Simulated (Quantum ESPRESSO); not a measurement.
The K K edge of atom 2 in KFeF3 (Pm-3m), with 12 F at 2.91 Å (cuboctahedral, site symmetry m-3m), was computed in 2 ways: excited-electron core hole (neutral cell) and no core hole. Program and functional: Quantum ESPRESSO XSpectra, PBE + U, Lorentzian half width 0.37 eV up to 4 eV, rising linearly to 2.5 eV at 25 eV; cells of 5 and 10 atoms (the run without a hole in the smaller).

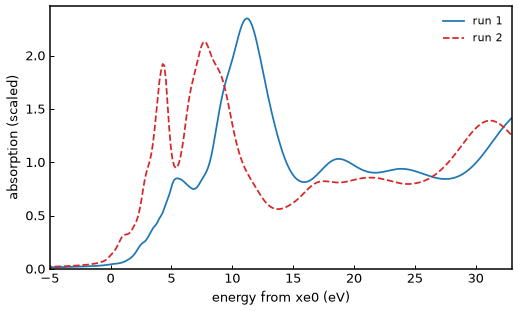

Each run is counted from its own lowest empty level or Fermi level and scaled to a mean of 1 over its first 20 eV.

**Question.** Which run is which?

Run 1: no core hole (area from −2 to 6 eV 2.2, main maxima 5.5 eV (0.85), 11.2 eV (2.35) and 18.7 eV (1.03)). Run 2: excited-electron core hole (neutral cell) (area from −2 to 6 eV 5.3, main maxima 4.3 eV (1.92), 7.8 eV (2.13) and 21.4 eV (0.86)). With each curve scaled to its own mean, the area from −2 to 6 eV with the hole is 5.3 against 2.2, and the centre of weight from −1 to 20 eV moves by -2.1 eV: the hole pulls the absorber's empty states down.

Measured cost of this study's runs, whether or not they are used above (KFeF3, cutoff 49 Ry), on shared hosts:

| program | run | level | atoms | k-mesh | core hole | hardware | wall time |
| --- | --- | --- | --- | --- | --- | --- | --- |
| Quantum ESPRESSO's pw.x | SCF | PBE+U, spin-polarised | 5 | 7×7×7 | – | 4 MPI ranks of Intel Xeon Platinum 8488C (Sapphire Rapids) | 21 s |
| Quantum ESPRESSO's xspectra.x | a stored spectrum broadened anew | PBE+U | 5 | 7×7×7 | – | 1 thread of Intel Xeon Platinum 8488C (Sapphire Rapids) | 6.2 s |
| Quantum ESPRESSO's pw.x | SCF | PBE+U, spin-polarised | 10 | 6×6×6 | XCH | 4 MPI ranks of Intel Xeon Platinum 8488C (Sapphire Rapids) | 72 s |
| Quantum ESPRESSO's xspectra.x | a stored spectrum broadened anew | PBE+U | 10 | 7×7×7 | XCH | 1 thread of Intel Xeon Platinum 8488C (Sapphire Rapids) | 8.6 s |

Each time is that of one step. Some steps read the files of earlier runs, which need not all be listed here.

[Hosts, paths, dates, database ids (printed as entryN), source tags and the programs' standing remarks are cut or masked in the printed files.]

[Lists of maxima count a maximum above −3 eV only where it reaches 4 % of the highest in the window and stands out from its surroundings by 2 % of it (1.5 % where it reaches 55 %); shoulders and weaker maxima are passed over, and of the rest the first, up to two pre-edge ones and the few strongest are named.]

[This study's Quantum ESPRESSO runs used version 7.5.]
